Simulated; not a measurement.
# Where Tl_Al puts its levels in the gap of AlN (F-43m)

Charge states of Tl_Al in AlN (F-43m), set against the band edges. Model: a cell of 54 host atoms with 1 Al taken out and 1 Tl put in.

Main program and level: unnamed code; place-levels on r2SCAN runs: charge-transition levels and formation energies with image-charge correction and potential alignment at the atomic sites; PAW set soft_1.

## Step 1: Starting point

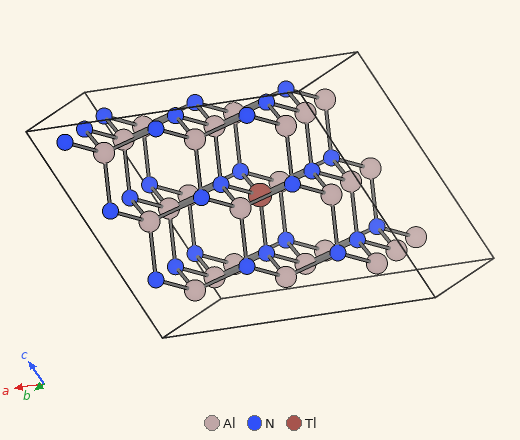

The cell as given, from a free direction (aluminium light grey, nitrogen blue, thallium brown).

The cell holds 54 atoms: 26 Al, 27 N and 1 Tl. Cell: a = 9.269 Å, b = 9.269 Å, c = 9.269 Å, α = 60.0°, β = 60.0°, γ = 60.0°. It derives from AlN (space group F-43m). Nearest the centre at fractional (0.333, 0.667, 0.667): Tl35 at 0.00 Å, N34 at 1.89 Å, N30 at 1.89 Å, N18 at 1.89 Å, N36 at 1.89 Å, Al23 at 3.09 Å, Al31 at 3.09 Å, Al5 at 3.09 Å.

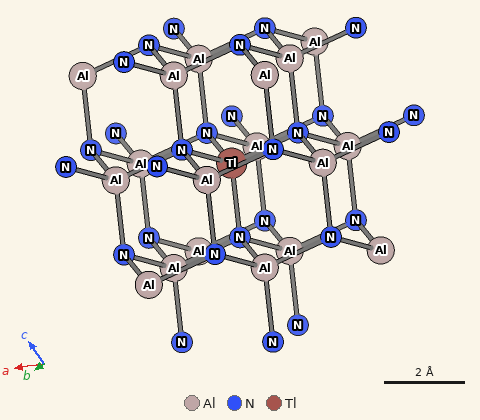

The atoms within 5 Å of the centre.

Coordinates:

```xyz
54
Lattice="0.0000 6.5542 6.5542 6.5542 0.0000 6.5542 6.5542 6.5542 0.0000" Properties=species:S:1:pos:R:3 pbc="T T T"
Al    0.0000    0.0000    0.0000
N     1.0924    1.0924    1.0924
Al    2.1847    2.1847    0.0000
N     3.2771    3.2771    1.0924
Al    4.3695    4.3695    0.0000
N     5.4618    5.4618    1.0924
Al    2.1847    0.0000    2.1847
N     3.2771    1.0924    3.2771
Al    4.3695    2.1847    2.1847
N     5.4618    3.2771    3.2771
Al    6.5542    4.3695    2.1847
N     7.6466    5.4618    3.2771
Al    4.3695    0.0000    4.3695
N     5.4618    1.0924    5.4618
Al    6.5542    2.1847    4.3695
N     7.6466    3.2771    5.4618
Al    8.7389    4.3695    4.3695
N     9.8313    5.4618    5.4618
Al    0.0000    2.1847    2.1847
N     1.0924    3.2771    3.2771
Al    2.1847    4.3695    2.1847
N     3.2771    5.4618    3.2771
Al    4.3695    6.5542    2.1847
N     5.4618    7.6466    3.2771
Al    2.1847    2.1847    4.3695
N     3.2771    3.2771    5.4618
Al    4.3695    4.3695    4.3695
N     5.4618    5.4618    5.4618
Al    6.5542    6.5542    4.3695
N     7.6466    7.6466    5.4618
Al    4.3695    2.1847    6.5542
N     5.4618    3.2771    7.6466
Al    6.5542    4.3695    6.5542
N     7.6466    5.4618    7.6466
Tl    8.7389    6.5542    6.5542
N     9.8313    7.6466    7.6466
Al    0.0000    4.3695    4.3695
N     1.0924    5.4618    5.4618
Al    2.1847    6.5542    4.3695
N     3.2771    7.6466    5.4618
Al    4.3695    8.7389    4.3695
N     5.4618    9.8313    5.4618
Al    2.1847    4.3695    6.5542
N     3.2771    5.4618    7.6466
Al    4.3695    6.5542    6.5542
N     5.4618    7.6466    7.6466
Al    6.5542    8.7389    6.5542
N     7.6466    9.8313    7.6466
Al    4.3695    4.3695    8.7389
N     5.4618    5.4618    9.8313
Al    6.5542    6.5542    8.7389
N     7.6466    7.6466    9.8313
Al    8.7389    8.7389    8.7389
N     9.8313    9.8313    9.8313
```

Screening for the image-charge correction: ε∞ = 4.64, ε0 = 8.51, computed on the host (DFPT, PBEsol, on the r2SCAN cell), and a cell off the functional's own equilibrium shifts the ionic part.

The cell's shortest repeat is 9.3 Å.

## Step 2: What was run first

A transition level is the Fermi level at which two charge states cost the same, so each charge needs its own total energy, at its own relaxed structure.

Each atom starts 0.05 Å or so off its site in a random direction: a symmetric start keeps its symmetry, and would miss off-centre moves and Jahn–Teller distortions. Forces are taken at one point at (¼, ¼, ¼). The cell holds 2 electrons more than the neutral one, with a uniform background that keeps it neutral on the whole.

The sampling was tested on the host first: at the k-points planned (1x1x1 shifted 0.25 0.25 0.25) its energy lies 0.045 eV an atom from the dense-mesh value, so the final energies take a denser sampling.

One state's input; the others differ in charge, spin, start and seed, and in occupations where the table says so.

Input file qm2.relax/input.yaml:

```yaml
crystal:
  lattice:
    - [0.0, 6.55418986, 6.55418986]
    - [6.55418986, 0.0, 6.55418986]
    - [6.55418986, 6.55418986, 0.0]
  atoms:
    - { symbol: Al, position: [0.0, 0.0, 0.0] }
    - { symbol: "N", position: [0.08333333, 0.08333333, 0.08333333] }
    - { symbol: Al, position: [0.0, 0.0, 0.33333333] }
    - { symbol: "N", position: [0.08333333, 0.08333333, 0.41666667] }
    - { symbol: Al, position: [0.0, 0.0, 0.66666667] }
    - { symbol: "N", position: [0.08333333, 0.08333333, 0.75] }
    - { symbol: Al, position: [0.0, 0.33333333, 0.0] }
    - { symbol: "N", position: [0.08333333, 0.41666667, 0.08333333] }
    - { symbol: Al, position: [0.0, 0.33333333, 0.33333333] }
    - { symbol: "N", position: [0.08333333, 0.41666667, 0.41666667] }
    - { symbol: Al, position: [0.0, 0.33333333, 0.66666667] }
    - { symbol: "N", position: [0.08333333, 0.41666667, 0.75] }
    - { symbol: Al, position: [0.0, 0.66666667, 0.0] }
    - { symbol: "N", position: [0.08333333, 0.75, 0.08333333] }
    - { symbol: Al, position: [0.0, 0.66666667, 0.33333333] }
    - { symbol: "N", position: [0.08333333, 0.75, 0.41666667] }
    - { symbol: Al, position: [0.0, 0.66666667, 0.66666667] }
    - { symbol: "N", position: [0.08333333, 0.75, 0.75] }
    - { symbol: Al, position: [0.33333333, 0.0, 0.0] }
    - { symbol: "N", position: [0.41666667, 0.08333333, 0.08333333] }
    - { symbol: Al, position: [0.33333333, 0.0, 0.33333333] }
    - { symbol: "N", position: [0.41666667, 0.08333333, 0.41666667] }
    - { symbol: Al, position: [0.33333333, 0.0, 0.66666667] }
    - { symbol: "N", position: [0.41666667, 0.08333333, 0.75] }
    - { symbol: Al, position: [0.33333333, 0.33333333, 0.0] }
    - { symbol: "N", position: [0.41666667, 0.41666667, 0.08333333] }
    - { symbol: Al, position: [0.33333333, 0.33333333, 0.33333333] }
    - { symbol: "N", position: [0.41666667, 0.41666667, 0.41666667] }
    - { symbol: Al, position: [0.33333333, 0.33333333, 0.66666667] }
    - { symbol: "N", position: [0.41666667, 0.41666667, 0.75] }
    - { symbol: Al, position: [0.33333333, 0.66666667, 0.0] }
    - { symbol: "N", position: [0.41666667, 0.75, 0.08333333] }
    - { symbol: Al, position: [0.33333333, 0.66666667, 0.33333333] }
    - { symbol: "N", position: [0.41666667, 0.75, 0.41666667] }
    - { symbol: Tl, position: [0.33333333, 0.66666667, 0.66666667] }
    - { symbol: "N", position: [0.41666667, 0.75, 0.75] }
    - { symbol: Al, position: [0.66666667, 0.0, 0.0] }
    - { symbol: "N", position: [0.75, 0.08333333, 0.08333333] }
    - { symbol: Al, position: [0.66666667, 0.0, 0.33333333] }
    - { symbol: "N", position: [0.75, 0.08333333, 0.41666667] }
    - { symbol: Al, position: [0.66666667, 0.0, 0.66666667] }
    - { symbol: "N", position: [0.75, 0.08333333, 0.75] }
    - { symbol: Al, position: [0.66666667, 0.33333333, 0.0] }
    - { symbol: "N", position: [0.75, 0.41666667, 0.08333333] }
    - { symbol: Al, position: [0.66666667, 0.33333333, 0.33333333] }
    - { symbol: "N", position: [0.75, 0.41666667, 0.41666667] }
    - { symbol: Al, position: [0.66666667, 0.33333333, 0.66666667] }
    - { symbol: "N", position: [0.75, 0.41666667, 0.75] }
    - { symbol: Al, position: [0.66666667, 0.66666667, 0.0] }
    - { symbol: "N", position: [0.75, 0.75, 0.08333333] }
    - { symbol: Al, position: [0.66666667, 0.66666667, 0.33333333] }
    - { symbol: "N", position: [0.75, 0.75, 0.41666667] }
    - { symbol: Al, position: [0.66666667, 0.66666667, 0.66666667] }
    - { symbol: "N", position: [0.75, 0.75, 0.75] }
  host:
    repeats: [3, 3, 3]
    atoms:
      - { symbol: Al, position: [0.0, 0.0, 0.0] }
      - { symbol: "N", position: [0.25, 0.25, 0.25] }
total_charge: -2
basis:
  ecutwfc: 500
  xc_grid: 2
hamiltonian:
  xc: r2scan
  pseudopotentials: { kind: paw, paw: { folder: soft_1 } }
kpoints:
  mp_grid: { grid: [1, 1, 1], shift: [0.25, 0.25, 0.25] }
scf:
  occupations: { method: fixed }
  max_iter: 80
output:
  forces: true
  charged_corrections:
    epsilon: 4.64
    static_epsilon: 8.51
    defect_position: [0.333333, 0.666667, 0.666667]
relax:
  f_tol: 0.02
  max_steps: 80
  random_displacement: { amplitude: 0.05, seed: 3808 }
checkpoint:
  write: "../qm2.relax.run"
  compress: false
  write_wavefunctions: true
  write_every: 100000
```

Command:

```console
$ dft run input.yaml --threads 4 --pin off --max-ram 7536MiB --backend cpu --events-out ev --progress --plain --runs-dir out
```

The relaxed structure is kept and the sampling changed to a 2×2×2 shifted mesh.

The run of this state that the levels use, under r2SCAN:

Input file qm2.point/input.yaml:

```yaml
crystal:
  checkpoint: "../qm2.relax.run"
  host: checkpoint
total_charge: -2
basis:
  ecutwfc: 500
  xc_grid: 2
hamiltonian:
  xc: r2scan
  pseudopotentials: { kind: paw, paw: { folder: soft_1 } }
kpoints:
  mp_grid: { grid: [2, 2, 2], shift: [0.5, 0.5, 0.5] }
scf:
  occupations: { method: fermi_dirac, width: 0.01 }
  max_iter: 80
output:
  forces: true
  eigenvalues: true
  charged_corrections:
    epsilon: 4.64
    static_epsilon: 8.51
    defect_position: [0.333333, 0.666667, 0.666667]
  eigenstates: { localisation: true }
  populations: true
checkpoint:
  read: "../qm2.relax.run"
  write: "../qm2.point.run"
  compress: false
  write_wavefunctions: false
  write_every: 100000
```

Relaxations under r2SCAN at one point at (¼, ¼, ¼); times on 4 threads of Intel Xeon Platinum 8259CL at 2.50GHz (Skylake/Cascade Lake), shared host:

```
charge  moment (μB)  occupations    outcome  steps  largest displacement against the far atoms (Å)     time
    −2            0        fixed  converged      7                                            0.41     82 s
    −1            1        fixed  converged      7                                            0.35  2.7 min
     0            0        fixed  converged      6                                            0.27     66 s
     0            2        fixed  converged      7                                            0.51  2.9 min
    +1            1        fixed  converged      7                                            0.29  3.2 min
    +1            3        fixed  converged      8                                            0.43    3 min
    −2            2        fixed  converged      7                                            0.34  2.7 min
```

Single points under r2SCAN at a 2×2×2 shifted mesh; times on 4 threads of Intel Xeon Platinum 8259CL at 2.50GHz (Skylake/Cascade Lake), shared host:

```
charge  moment (μB)  occupations    outcome     time
    −2            0  fermi-dirac  converged     53 s
    −1            1  fermi-dirac  converged  2.4 min
     0            0  fermi-dirac  converged     49 s
     0            2  fermi-dirac  converged  2.1 min
    +1            1  fermi-dirac  converged  2.5 min
    +1            3  fermi-dirac  converged  2.3 min
    −2            2  fermi-dirac  converged  2.2 min
```

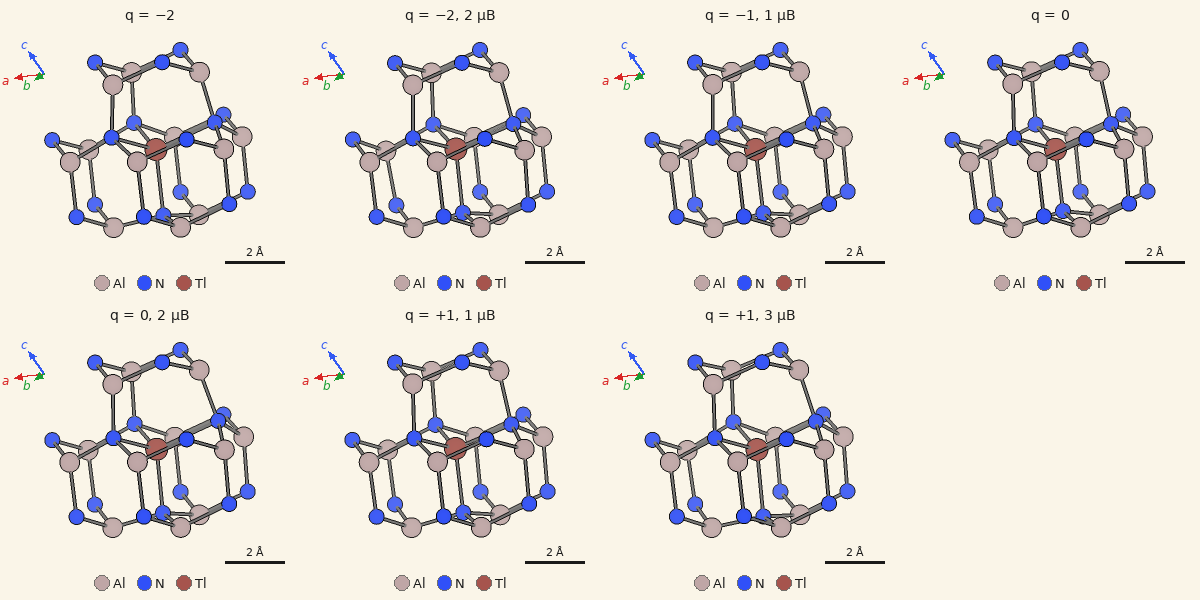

The structures near the centre after relaxation with r2SCAN, by charge.

Distances (Å) from Tl35 to the nearest atoms after relaxation with r2SCAN:

```
charge  moment (μB)      1.      2.      3.      4.       5.       6.
    −2            0  N 2.28  N 2.28  N 2.28  N 2.29  Al 3.10  Al 3.10
    −2            2  N 2.21  N 2.22  N 2.22  N 2.22  Al 3.09  Al 3.09
    −1            1  N 2.21  N 2.21  N 2.21  N 2.22  Al 3.10  Al 3.10
     0            0  N 2.14  N 2.14  N 2.14  N 2.14  Al 3.11  Al 3.12
     0            2  N 2.20  N 2.20  N 2.20  N 2.38  Al 3.12  Al 3.12
    +1            1  N 2.12  N 2.13  N 2.13  N 2.22  Al 3.09  Al 3.11
    +1            3  N 2.17  N 2.31  N 2.31  N 2.31  Al 3.13  Al 3.13
```

(Part 1 of 2 ends here.)

[Logs are printed without paths, hosts, clocks, repeated set-up lines and the standing remarks that a program may print on its own settings, such as how far it seeks lower states.]

[Hosts, paths, dates, database ids (printed as entryN), source tags and the programs' standing remarks are cut or masked in the printed files.]

[Where a table of states has a column of steps, it counts the stored structures, which are thinned; the runs took as many ionic steps or more.]

[A defect's name tells the site on which it was built; relaxed atoms can leave that site.]

[For some hosts the program warned that the k-mesh of the response run may be too coarse for force constants and the static dielectric constant; such warnings are not shown here.]
